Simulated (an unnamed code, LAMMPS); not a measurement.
# Amorphous SiO2 (96 atoms), relaxed: mesh and functional compared

Which bonds does the relaxation leave, and how do the Kohn-Sham gap, forces and pressure change with k-mesh and functional?

Calculated with the unnamed code: Kohn-Sham DFT, PBE, PAW (set soft_2), plane waves; cutoff 420 eV, Γ point, fermi-dirac smearing of 0.025 eV.

**The cell**

Density at the start: 2.45 g/cm³. The cell holds 96 atoms: 32 Si and 64 O. Its edges and angles: a = 10.923 Å, b = 10.923 Å, c = 10.923 Å, α = 90.0°, β = 90.0°, γ = 90.0°. 96 atoms (32 Si, 64 O) placed at random at 2.45 g/cm³, melted at 5000 K for 10 ps at fixed volume with the Vashishta potential (Vashishta, Kalia, Rino and Ebbsjo, Phys. Rev. B 41, 12197 (1990)). Quenched from 5000 K to 300 K at 50 K/ps and fixed volume, held 5 ps, then minimised at fixed cell.

The atoms were relaxed with PBE. The walk converged after 4 steps, with a largest force component of 0.0280 eV/Å; it began at an r.m.s. force component of 0.45 eV/Å. The energy fell by 14.5 meV an atom.

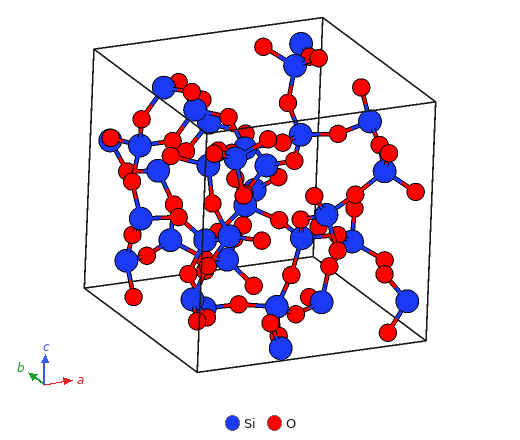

The relaxed cell. Bonds to atoms that aren't drawn are left out. Some periodic images of atoms are drawn too.

The input of the reference single point:

```yaml
crystal:
  lattice:
    - [10.9227, 0.0, 0.0]
    - [0.0, 10.9227, 0.0]
    - [0.0, 0.0, 10.9227]
  atoms:
    - { symbol: Si, position: [0.70099, 0.56491, 0.70245] }
    - { symbol: Si, position: [0.47892, 0.58167, 0.43032] }
    - { symbol: Si, position: [0.25959, 0.48513, 0.3472] }
    - { symbol: Si, position: [0.42933, 0.50578, 0.70285] }
    [... 90 atom lines left out ...]
    - { symbol: O, position: [0.57762, 0.47801, 0.39228] }
    - { symbol: O, position: [0.60101, 0.84261, 0.62288] }
kpoints:
  mp_grid: { grid: [1, 1, 1] }
hamiltonian:
  xc: pbe
scf:
  occupations: { method: fermi_dirac, width: 0.025 }
output:
  forces: true
  stress: true
  populations: true
  dos:
    method: { smearing: { sigma: 0.08 } }
    de: 0.05
    projected: { site_lists: { O: [O], Si: [Si] } }
  eigenvalues: true
  write_density: true
  write_potential: true
  volumetric_format: npy
```

**Bonds after relaxation**

Bonds by pair of elements; cutoffs follow the first minimum of g(r), held within bounds set by covalent radii, and pairs that aren't listed don't count as bonded:

```csv
pair A-B,cutoff (Å),bonds,mean length (Å),spread (Å),shortest (Å),B about A,A about B
O-Si,2.08,128,1.64,0.017,1.60,2,4
```

How many atoms have how many bonded neighbours:

```csv
element,mean,2,4
O,2,64,0
Si,4,0,32
```

**Beside experiment**

**What experiment says.** A silica glass plate was measured by high-energy x-ray diffraction at 20 K and the Si-O distance was taken from the first PDF peak (“Polyhedral units and network connectivity in calcium aluminosilicate glasses from high-energy x-ray diffraction”, 2000, arxiv:cond-mat/0007490): nearest Si–O distance 1.61 Å; number of O about Si 4. The nearest silicon-silicon distance in amorphous silica was obtained by fitting a symmetric peak to the measured radial distribution (as quoted in “New insights into the origin of the first sharp diffraction peak in amorphous silica from an analysis of chemical and radial ordering”, 2024, arxiv:2403.10632): nearest Si–Si distance 3.08 Å; nearest O–O distance 2.63 Å. The mean Si-O-Si angle was obtained by reanalysing earlier high-energy photon diffraction data in combination with published neutron diffraction data on silica glass (“Bond angle distribution in amorphous germania and silica”, 1996, arxiv:chem-ph/9603004): Si–O–Si angle 148.3 °.

Against the measurements quoted at the start:

```csv
quantity,measured,this cell,difference,method of the measurement
nearest Si–O distance,1.61 Å,1.64 Å,+1.6 %,"high-energy XRD, PDF Gaussian fit"
nearest Si–Si distance,3.08 Å,3.06 Å,-0.6 %,"diffraction, Gaussian radial peak fit"
nearest O–O distance,2.63 Å,2.66 Å,+1.1 %,"diffraction, Gaussian radial peak fit"
number of O about Si,4,4,+0.0 %,"high-energy XRD, PDF Gaussian fit"
Si–O–Si angle,148.3 °,141 °,-5.2 %,"x-ray and neutron diffraction, model fit"
```

The cell differs from the measured distances by up to 1.6 %, neighbour counts by up to 0.0 % and angles by up to 5.2 %. Distances of this cell are positions of the first main peak of g(r), or bond means where the peak is narrow; means over all bonds within a cutoff lie farther out for broad shells. The network comes from the model that made the cell; DFT moved the atoms only locally, and no bond changed. Our coordination numbers hang on a cutoff, and experiments count neighbours in their own ways.

**Levels of theory**

Single points at the relaxed geometry:

```
functional  k-mesh  Kohn-Sham gap (eV)  pressure (GPa)  r.m.s. force component (eV/Å)  SCF cycles     time
       PBE   1×1×1               5.239            0.20                          0.007           9     25 s
       PBE   2×2×2               5.229            0.21                          0.008           9  4.1 min
     HSE06   1×1×1               7.085           -4.90                          0.193          15  5.3 min
    r2SCAN   1×1×1               5.920           -4.87                          0.160           9     53 s
    PBEsol   1×1×1               5.171           -2.46                          0.058           9     21 s
```

The gap is that between the highest filled and lowest empty Kohn-Sham level on the run's k-points. Cutoffs: 420 eV for PBE, HSE06 and PBEsol; 500 eV for r2SCAN. Times come from shared hosts and are rough.

**Findings**

By these cutoffs 100 % of O atoms have 2 and 100 % of Si atoms have 4 neighbours. The Kohn-Sham gap is 5.24 eV with PBE on the 1×1×1 mesh and 5.23 eV on 2×2×2. On the 1×1×1 mesh HSE06 changes the gap by +1.85 eV against PBE. Carrying that shift over to the 2×2×2 mesh gives 5.23 + 1.85 = 7.07 eV, an estimate that takes the shift to be alike at all k-points. On the reference's mesh the gap changes with r2SCAN by +0.68 eV and PBEsol by -0.07 eV. Against the reference the pressure changes with HSE06 by -5.1 GPa, r2SCAN by -5.1 GPa and PBEsol by -2.7 GPa; a negative change means a smaller volume than PBE would take. The denser mesh moves the energy by -0.5 meV/atom and the pressure by +0.01 GPa.

Limits: All single points share the geometry relaxed with PBE. The density was set when the cell was made, as one point of a scan, and needn't be that of the real material. One sample; tail or defect levels can set the gap of a disordered cell. The quench rate of 50 K/ps is many orders above laboratory rates, so the cell is likely richer in defects and strain than a real sample. The network of bonds at the start is that of the classical potential that made the cell, and needn't be the one that DFT or experiment would give. In some runs the program notes that it cut back its work space to fit the memory limit, the exchange threshold is loose for the stress and the SCF threshold is loose for the stress.

Wall times in the study that this comes from, which may hold more runs than are used here (SiO2, 96 atoms), on shared hosts:

| program | run | level | k-mesh | cutoff | hardware | wall time |
| --- | --- | --- | --- | --- | --- | --- |
| unnamed code | SCF | PBE | 1×1×1 | 420 eV | 4 threads of Arm Neoverse V1 | 14 s |
| unnamed code | relaxation of atoms | PBE | 1×1×1 | 420 eV | 4 threads of Arm Neoverse V1 | 39 s |
| unnamed code | SCF and DOS | PBE | 1×1×1 | 420 eV | 4 threads of Arm Neoverse V1 | 25 s |
| unnamed code | SCF and DOS | PBE | 2×2×2 | 420 eV | 4 threads of Arm Neoverse V1 | 4.1 min |
| unnamed code | SCF and DOS | HSE06 | 1×1×1 | 420 eV | 4 threads of Arm Neoverse V1 | 5.3 min |
| unnamed code | SCF and DOS | r2SCAN | 1×1×1 | 500 eV | 4 threads of Arm Neoverse V1 | 53 s |
| unnamed code | SCF and DOS | PBEsol | 1×1×1 | 420 eV | 4 threads of Arm Neoverse V1 | 21 s |

[Logs are printed without paths, hosts, clocks, repeated set-up lines and the standing remarks that a program may print on its own settings, such as how far it seeks lower states.]

[Hosts, paths, dates, database ids (printed as entryN), source tags and the programs' standing remarks are cut or masked in the printed files.]
